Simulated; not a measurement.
# One crystal, many levels of theory: GaS (layers cut from the bulk crystal), part 2 of 2

What gap does each level of theory give for GaS (layers cut from the bulk crystal), and in what time?

Density functionals, hybrids and G0W0, plane waves, PAW. Known limits of the many-body steps: finite bands, screening cutoff and k mesh; no spin-orbit coupling in G0W0; d shells not analysed; screening cutoff under 40 eV in some runs.

So far. Step 3 (PBE+SOC on the 6×6×1 mesh): Over mesh and listed points the gap is 2.078 eV, from k = (0.100, 0.000, 0.000) to k = (0.500, 0.000, 0.000). The least direct gap found is 2.194 eV, at k = Γ. On the 6×6×1 mesh alone the same run gives 2.106 eV, so that mesh misses an edge of PBE+SOC: 2.106 − 2.078 = +0.028 eV. PBE+SOC against PBE: 2.078 − 2.079 = −0.001 eV, with the same mesh, set of files (read in its fully relativistic form for the spin-orbit run) and cutoff, and both edges at the same k points.

**5. G0W0@PBE, 6×6×1 mesh, 429 empty bands, screening to 50 eV, PAW set soft_1 files**

G0W0 replaces the xc potential by a self-energy built once from the orbitals of the start. Levels are corrected in the window of bands that the input names, at points of the mesh.

This step: G0W0 on PBE, plane waves, PAW; PAW set soft_1.

The input, input.yaml:

```yaml
crystal:
  lattice:
    - [3.5926900727, 0.0, 0.0]
    - [-1.7963450364, 3.1113608709, 0.0]
    - [0.0, 0.0, 47.9]
  atoms:
    - { symbol: S, position: [0.6666666667, 0.3333333333, 0.3709528429] }
    - { symbol: Ga, position: [0.3333333333, 0.6666666667, 0.3937448396] }
    - { symbol: Ga, position: [0.3333333333, 0.6666666667, 0.4448805094] }
    - { symbol: S, position: [0.6666666667, 0.3333333333, 0.4675880382] }
    - { symbol: S, position: [0.3333333333, 0.6666666667, 0.5324119618] }
    - { symbol: Ga, position: [0.6666666667, 0.3333333333, 0.5551194906] }
    - { symbol: Ga, position: [0.6666666667, 0.3333333333, 0.6062551604] }
    - { symbol: S, position: [0.3333333333, 0.6666666667, 0.6290471571] }
  periodic: [true, true, false]
kpoints:
  mp_grid: { grid: [6, 6, 1] }
hamiltonian:
  xc: pbe
  pseudopotentials: { kind: paw, paw: { folder: soft_1 } }
scf:
  occupations: { method: fixed }
  convergence: { dr2_threshold: 1.0e-10 }
gw:
  n_empty_bands: 429
  ecut_chi: 50.0
  qp_bands: [v2, c2]
  qp_kpoints: band_edges
  screening: { model: contour_deformation }
```

Launch:

```bash
$ dft run input.yaml --threads 4 --pin off --max-ram 17510MiB --backend cpu --events-out ev --progress --plain --runs-dir out
```

Numbers of over 12 decimals in the logs are rounded to 6 here.

Output:

```text
[...]
Crystal: 8 atoms, lattice volume = 535.434 Å³
Basis set: ecut = 420 eV, 10265 PW (Γ)
Bands: 46, of which v1, the nominal top of the filled ones, is band 38 counted from 1 (37 counted from 0)
Symmetry: 12 space group operations
[...]
k-points: 7 of 36
[...]
1    40     -2.6501   -10.4174    -3.5997   -15.0700  0.7760    -1.5779    -1.5973  root
[...]
6    37     -7.5327   -16.4088     1.9838   -13.8624  0.7597    -8.1011    -8.0953  root
     6    38     -7.5327   -16.4088     1.9838   -13.8624  0.7597    -8.1011    -8.0953  root
     6    39     -3.6716    -7.1625    -3.2250   -10.8055  0.7906    -3.2513    -3.2536  root
     6    40     -3.4078    -7.5337    -3.2801   -11.2723  0.7863    -2.9462    -2.9492  root
[key lines of the parts left out:]
SCF converged after 14 iterations
Free energy (F): -18745.532048 eV
Fermi energy:    -5.975799 eV
```

Elapsed: 4.3 min, on 4 threads of Arm Neoverse V2, shared host; peak memory 3.8 GiB.

This step gave:

```
bands summed                                    : 467
plane waves in the screening matrix             : 415
G0W0 gap over the corrected points              : 3.025 eV
k of the valence top                            : 0, 0, 0
k of the conduction bottom                      : 0, -0.5, 0
starting gap on the mesh                        : 2.108 eV
Z at the valence top                            : 0.7666
Z at the conduction bottom                      : 0.7904
least direct G0W0 gap over the corrected points : 3.517 eV
```

Over all 7 irreducible mesh points the G0W0 gap is 3.025 eV, from k = Γ to k = (0.000, -0.500, 0.000). The PBE gap of this run on the mesh is 2.108 eV. The two states that bound the G0W0 gap lie that far apart at the start, so the correction of the gap is 3.025 − 2.108 = +0.917 eV.

**6. All levels together**

Each gap is the least one over the points named; times are wall times on shared hosts, not benchmarks. A G0W0 time includes the run's own self-consistent start. Runs with listed points see these and the mesh alone, so an edge that moves elsewhere is missed. Rows marked * are further runs, not shown as steps, whose inputs differ from the G0W0 step on the same start in the columns given; solver thresholds can differ too. Symmetry makes (0.500, 0.000, 0.000) and (0.000, -0.500, 0.000) one point.

| level | mesh | files, cutoff | bands summed, screening | points | gap (eV) | valence top | conduction bottom | least direct gap (eV) | time |
| --- | --- | --- | --- | --- | --- | --- | --- | --- | --- |
| PBE | 6×6×1 | soft_1 PAW, 420 eV | - | mesh and path | 2.079 | (0.100, 0.000, 0.000) | (0.500, 0.000, 0.000) | 2.195 | 9.1 s |
| PBE+SOC | 6×6×1 | soft_1 PAW, 420 eV | - | mesh and listed points | 2.078 | (0.100, 0.000, 0.000) | (0.500, 0.000, 0.000) | 2.194 | 49 s |
| HSE06 | 6×6×1 | soft_1 PAW, 420 eV | - | mesh and listed points | 2.805 | (0.100, 0.000, 0.000) | (0.500, 0.000, 0.000) | 3.188 | 3.1 min |
| G0W0@PBE* | 6×6×1 | soft_1 PAW, 420 eV | 218, 28 eV | all 7 irreducible mesh points | 2.953 | Γ | (0.000, -0.500, 0.000) | 3.499 | 82 s |
| G0W0@PBE | 6×6×1 | soft_1 PAW, 420 eV | 467, 50 eV | all 7 irreducible mesh points | 3.025 | Γ | (0.000, -0.500, 0.000) | 3.517 | 4.3 min |

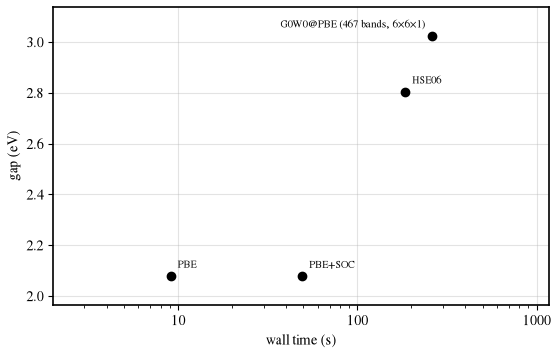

Gap against wall time for the runs shown as steps.

**7. What came out**

| Item | Value |
| --- | --- |
| PBE, over mesh and path | 2.079 eV |
| PBE+SOC, over mesh and listed points | 2.078 eV |
| HSE06, over mesh and listed points | 2.805 eV |
| G0W0@PBE (467 bands, 6×6×1), over all 7 irreducible mesh points | 3.025 eV |
| known limits | finite bands, screening cutoff and k mesh; no spin-orbit coupling in G0W0; d shells not analysed; screening cutoff under 40 eV in some runs |

What this shows: The rows run from 2.078 eV (PBE+SOC) to 3.025 eV (G0W0@PBE (467 bands, 6×6×1)). They differ in bands and screening cutoff of G0W0 and the points over which the gap was sought as well as in level, so only pairs that share these are like for like. PBE+SOC against PBE: 2.078 − 2.079 = −0.001 eV, with the same mesh, set of files (read in its fully relativistic form for the spin-orbit run) and cutoff, and both edges at the same k points. The spin-orbit run sees mesh and listed points alone, so its gap is an upper bound: the coupling can move an edge off these points, and the change over the zone, its sign included where it is small, is not known. HSE06 against PBE: 2.805 − 2.079 = +0.726 eV, with the same mesh, files and cutoff, and both edges at the same k points. G0W0@PBE (467 bands, 6×6×1) moves the gap of its own start on the mesh by 3.025 − 2.108 = +0.917 eV, between the same two levels. Over mesh and path, PBE puts the valence top at k = (0.100, 0.000, 0.000), where no G0W0 correction was computed. The G0W0 gap over the whole zone is therefore not known from this run; at its settings it can only be equal to or under the 3.025 eV found, and no correction is carried over from another point. For the start itself the gap is 2.079 eV over mesh and path and 2.108 eV on the mesh of the G0W0 run. What spin-orbit coupling does to the G0W0 levels was not computed, so no sum with the G0W0 gap is formed. For G0W0@PBE: from 218 bands and 28 eV to 467 bands and 50 eV the gap moves by 3.025 − 2.953 = +0.072 eV; bands and screening cutoff rise together, so their parts are not told apart. Two runs can't test a law of convergence, so the limit is not known. The G0W0 runs are scalar-relativistic. One-shot GW is known to converge slowly in bands for compounds with shallow d shells. The cell holds Ga; the filling of the d shell and its place against the gap were not analysed here. No pair of G0W0 runs that differ in the mesh alone is shown (6×6×1 is a supercell whose nearest images lie 22 Å apart), so the error from the mesh is not known here. G0W0 is shown with one set of atomic data (soft_1 PAW), so the error from the files is not known here. A screening cutoff under 40 eV is crude: G0W0@PBE with 218 bands at 28 eV.

[Paths, hosts, dates, memory and timing lines, banners, echoed tables and standing remarks are left out of the program output.]

[Logs are printed without paths, hosts, clocks, repeated set-up lines and the standing remarks that a program may print on its own settings, such as how far it seeks lower states.]

[Runs of the session that timed out or met a known fault of the program may be left out.]

[Cells called generated may have been cut or substituted from an entry of the Crystallography Open Database or the Materials Project.]

[Hosts, paths, dates, database ids (printed as entryN), source tags and the programs' standing remarks are cut or masked in the printed files.]
